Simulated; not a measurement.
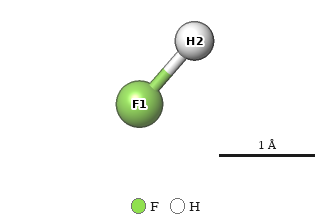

**Figure 1.** The structure (ball-and-stick view, seen at an oblique angle; atoms are numbered from 1 in the order of the input). Bond lengths as drawn: F–H 0.92 Å.

HF: single-point calculation

The run: single-point calculation of HF. Method and program: RKS wB97X-V/def2-TZVPP.

The geometry comes from this level: PBE0-D4/def2-TZVP.

Input:
```yaml
crystal:
  periodic: [false, false, false]
  atoms:
    - {symbol: F, position_ang: [2.058251, -1.084154, 1.173428]}
    - {symbol: H, position_ang: [1.899333, -0.279094, 0.757351]}
basis:
  gaussian: {orbitals: def2-TZVPP}
hamiltonian: {xc: {name: wB97X-V}}
```

Run on 4 threads of Arm Neoverse V1, 23 GiB of memory available, shared host.

Command:
```bash
dft run in.yaml --threads 4 --pin off --events-out ev --progress --plain --max-ram 9574MiB
```

The program's output:
```
Functional definition: wB97X-V
  name "wB97X-V"
  cite "Mardirossian & Head-Gordon, Phys. Chem. Chem. Phys. 16, 9904 (2014) doi:10.1039/C3CP54374A"
  cite "Becke, J. Chem. Phys. 107, 8554 (1997) doi:10.1063/1.475007"
  cite "Vydrov & Van Voorhis, J. Chem. Phys. 133, 244103 (2010) doi:10.1063/1.3521275"
  parameter omega = 0.3/bohr
  parameter cx = 0.167
  parameter cx1 = 0.603
  parameter cx2 = 1.194
  parameter css0 = 0.556
  parameter css1 = -0.257
  parameter cos0 = 1.219
  parameter cos1 = -1.850
  parameter b = 6.0
  parameter c = 0.01
  exchange = spin_sum(e_x_unif_sr(omega)*poly(b97_u_x, 1 - cx, cx1, cx2)) + cx*exact_x_sr(omega) + exact_x_lr(omega)
  correlation = spin_sum(e_c_pw_same_spin*poly(b97_u_same, css0, css1))
      + integral(e_c_pw_opposite_spin*poly(b97_u_opposite, cos0, cos1)) + vv10(b, c)
215 factors; their error is unknown
48 factors; integrals over basis functions are off by at most 2.2e-5 eV
mean field evaluation 1: about -2732.2394 eV, gradient 3.0e1 eV
mean field evaluation 2: about -2732.2760 eV, gradient 3.2e1 eV
mean field evaluation 4: about -2733.4861 eV, gradient 2.2e-1 eV
mean field evaluation 8: about -2733.4956 eV, gradient 8.4e-4 eV
mean field -2733.49560702 eV, -100.4541107281 hartree, gradient 1.0e-5 eV, S^2 0.000000; 0 other end points of the search recorded, 0 dependent functions left out
reference -2733.49560643 eV, -100.4541107063 hartree; 5, 5 occupied and 40, 40 virtual orbitals, 215 factors
Total energy: -2733.49560643 eV, -100.4541107063 hartree
```

Summary:

```tsv
quantity	value
outcome	converged
total energy	−2733.4956 eV
SCF solution under orbital rotations	stable
peak memory	0.44 GiB
```

The wB97X-V/def2-TZVPP run behind this (2 atoms in its input) took 0.3 s of wall time on 4 threads of Arm Neoverse V1. The machine was shared, so the time is rough. The program was a development build.
